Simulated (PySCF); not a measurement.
**M06-L/aug-cc-pVTZ run of BeH2 (beryllium dihydride)**

What is the energy change on altering one bond length of BeH2 (beryllium dihydride) at M06-L/aug-cc-pVTZ? Input form: a Python script.

The results are computed with PySCF 2.14.0.

3 further runs of the same task are left out: 3 set aside as unsound or not needed. Runs told in other sessions of the task aren't counted.

## 1. The molecule

BeH2: 3 atoms, total charge 0, spin state singlet. As SMILES, `[BeH2]`. The shape comes from GFN2-xTB, which is rough for such elements, and wasn't checked as a minimum.

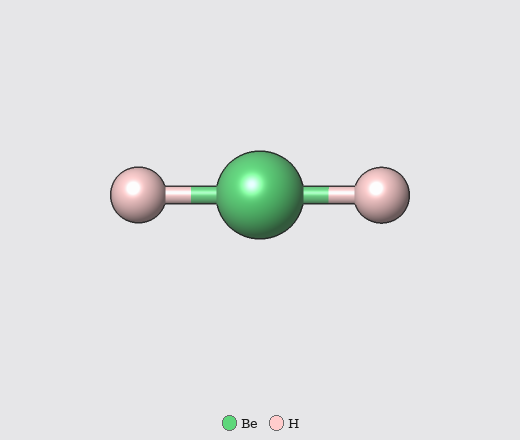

Viewed from a chosen angle; beryllium green, hydrogen pink.

## 2. The energy at M06-L/aug-cc-pVTZ

geometry.xyz

```xyz
3
BeH2
Be     0.000610    -0.000320     0.000290
H      0.710620     0.942160     0.493580
H     -0.711220    -0.941840    -0.493870
```

calc.py

```python
from pyscf import gto, dft

mol = gto.M(
    atom='geometry.xyz',
    basis='aug-cc-pvtz',
    verbose=3,
    max_memory=1860,
    charge=0,
)

myscf = dft.RKS(mol, xc='m06-l')
myscf.conv_tol = 1e-10
myscf.grids.level = 5
myscf.kernel()
if not myscf.converged:
    myscf = myscf.newton().run(myscf.mo_coeff, myscf.mo_occ)

energy = myscf.e_tot
print('Final energy', energy)
```

The run is started by

```bash
$ OMP_NUM_THREADS=1 python calc.py
```

The program printed:

```text
converged SCF energy = -15.9194458706152
Final energy -15.91944587061517
```

Run time: 11 s. Hardware: 1 thread of Arm Neoverse V1, shared host; peak memory 0.47 GiB.

## 3. The distorted shape

calc.py

```python
from pyscf import gto, dft

molecule = gto.Mole()
molecule.atom = '''
Be      -0.851405      -1.131300      -0.591660
H        0.710620       0.942160       0.493580
H       -1.563235      -2.072820      -1.085820
'''
molecule.basis = 'aug-cc-pvtz'
molecule.charge = 0
molecule.verbose = 4
molecule.spin = 0
molecule.max_memory = 1860
molecule.build()

mf = dft.RKS(molecule)
mf.xc = 'm06-l'
mf.conv_tol = 1e-10
mf.grids.level = 5
mf.kernel()
if not mf.converged:
    mf = mf.newton().run(mf.mo_coeff, mf.mo_occ)

e_tot = mf.e_tot
print('E = %.10f Eh' % e_tot)
```

The run is started by

```bash
$ OMP_NUM_THREADS=1 python calc.py
```

The program printed:

```text
PySCF version 2.14.0

[INPUT] num. atoms = 3
[INPUT] num. electrons = 6
[INPUT] charge = 0
[INPUT] spin (= nelec alpha-beta = 2S) = 0
[INPUT] symmetry False subgroup None
[INPUT] Mole.unit = angstrom
[INPUT] Symbol           X                Y                Z      unit          X                Y                Z       unit  Magmom
[INPUT]  1 Be    -0.851405000000  -1.131300000000  -0.591660000000 AA   -1.608922271085  -2.137847164720  -1.118075358860 Bohr   0.0
[INPUT]  2 H      0.710620000000   0.942160000000   0.493580000000 AA    1.342877178638   1.780424365520   0.932731020563 Bohr   0.0
[INPUT]  3 H     -1.563235000000  -2.072820000000  -1.085820000000 AA   -2.954086018334  -3.917062105521  -2.051902420575 Bohr   0.0

nuclear repulsion = 2.53577187453084
number of shells = 31
number of NR pGTOs = 109
number of NR cGTOs = 92
basis = aug-cc-pvtz
ecp = {}

******** <class 'pyscf.dft.rks.RKS'> ********
method = RKS
initial guess = minao
damping factor = 0
level_shift factor = 0
DIIS = <class 'pyscf.scf.diis.CDIIS'>
diis_start_cycle = 1
diis_space = 8
diis_damp = 0
SCF conv_tol = 1e-10
SCF conv_tol_grad = None
SCF max_cycles = 50
direct_scf = True
direct_scf_tol = 1e-13
XC library pyscf.dft.libxc version 7.0.0
    S. Lehtola, C. Steigemann, M. J.T. Oliveira, and M. A.L. Marques.,  SoftwareX 7, 1–5 (2018)
XC functionals = m06-l
    Y. Zhao and D. G. Truhlar.,  Theor. Chem. Acc. 120, 215 (2008)
radial grids:
    Treutler-Ahlrichs [JCP 102, 346 (1995); DOI:10.1063/1.469408] (M4) radial grids

becke partition: Becke, JCP 88, 2547 (1988); DOI:10.1063/1.454033
pruning grids: <function nwchem_prune>
grids dens level: 5
symmetrized grids: False
atomic radii adjust function: <function treutler_atomic_radii_adjust>
small_rho_cutoff = 0
Set gradient conv threshold to 1e-05
Initial guess from minao.
tot grids = 89200
init E= -15.6393436437206
  HOMO = -0.225180343565735  LUMO = -0.121134165013303  gap/eV = 2.83124
cycle= 1 E= -15.7375098985439  delta_E= -0.0982  |g|= 0.26  |ddm|= 1.12
  HOMO = -0.185968116325284  LUMO = -0.0994956049439393  gap/eV = 2.35304
cycle= 2 E= -15.5736508988347  delta_E= 0.164  |g|= 0.359  |ddm|= 1.05
  HOMO = -0.208888329879865  LUMO = -0.087590789160676  gap/eV = 3.30067
cycle= 3 E= -15.7657926478519  delta_E= -0.192  |g|= 0.126  |ddm|= 0.976
  HOMO = -0.201189533505662  LUMO = -0.0937935994403505  gap/eV = 2.92239
cycle= 4 E= -15.7807406285213  delta_E= -0.0149  |g|= 0.0455  |ddm|= 0.218
  HOMO = -0.20694875300418  LUMO = -0.0980509471491793  gap/eV = 2.96326
cycle= 5 E= -15.7813263774775  delta_E= -0.000586  |g|= 0.0305  |ddm|= 0.108
  HOMO = -0.207401598764432  LUMO = -0.103139887775622  gap/eV = 2.83711
cycle= 6 E= -15.782221826027  delta_E= -0.000895  |g|= 0.00918  |ddm|= 0.109
  HOMO = -0.209261356406157  LUMO = -0.106280094846271  gap/eV = 2.80226
cycle= 7 E= -15.7822450207558  delta_E= -2.32e-05  |g|= 0.00169  |ddm|= 0.0204
  HOMO = -0.209571022869217  LUMO = -0.106743048833468  gap/eV = 2.79809
cycle= 8 E= -15.7822454290135  delta_E= -4.08e-07  |g|= 0.000732  |ddm|= 0.0078
  HOMO = -0.209533633957895  LUMO = -0.106810285618268  gap/eV = 2.79524
cycle= 9 E= -15.7822457585872  delta_E= -3.3e-07  |g|= 0.000245  |ddm|= 0.00121
  HOMO = -0.209571789942759  LUMO = -0.106822893229797  gap/eV = 2.79594
cycle= 10 E= -15.7822458039907  delta_E= -4.54e-08  |g|= 8.74e-05  |ddm|= 0.000356
  HOMO = -0.209571660878614  LUMO = -0.106808589901344  gap/eV = 2.79633
cycle= 11 E= -15.7822458104959  delta_E= -6.51e-09  |g|= 8.31e-06  |ddm|= 0.00021
  HOMO = -0.209573991293896  LUMO = -0.106811231828491  gap/eV = 2.79632
cycle= 12 E= -15.7822458105228  delta_E= -2.69e-11  |g|= 1.74e-06  |ddm|= 2.92e-05
  HOMO = -0.209573683997128  LUMO = -0.10681134276073  gap/eV = 2.79631
Extra cycle  E= -15.7822458105095  delta_E= 1.33e-11  |g|= 4.24e-06  |ddm|= 1.15e-05
converged SCF energy = -15.7822458105095
E = -15.7822458105 Eh
```

Wall time 14 s (1 thread of Arm Neoverse V1, shared host); peak memory 0.48 GiB.

## 4. What came out

At M06-L/aug-cc-pVTZ:

| quantity | value |
| --- | --- |
| first shape: total energy | -15.91945 Eh |
| first shape: dipole moment | 0.00 D |
| first shape: HOMO energy | -8.00 eV |
| first shape: LUMO energy | -0.89 eV |
| first shape: HOMO–LUMO gap | 7.11 eV |
| distorted shape: total energy | -15.78225 Eh |
| distorted shape: dipole moment | 2.84 D |
| distorted shape: HOMO energy | -5.70 eV |
| distorted shape: LUMO energy | -2.91 eV |
| distorted shape: HOMO–LUMO gap | 2.80 eV |
| energy change with the Be1–H2 bond stretched from 1.279 to 2.814 Å | 3.733 eV |

One bond (distorted shape) is far stretched, which a spin-restricted single reference describes badly; a broken-symmetry solution may lie lower. With the Be1–H2 bond stretched from 1.279 to 2.814 Å the energy rises by 3.73 eV (360 kJ/mol). The first shape isn't relaxed at this level, so the change isn't measured from a minimum. A restricted reference can't describe the breaking bond well at this length. Mulliken charges (first shape) run from -0.34 on Be1 to +0.17 on H2; in a basis this large or diffuse they mean little. Mulliken charges (distorted shape) run from -0.40 on H2 to +0.35 on Be1; in a basis this large or diffuse they mean little.
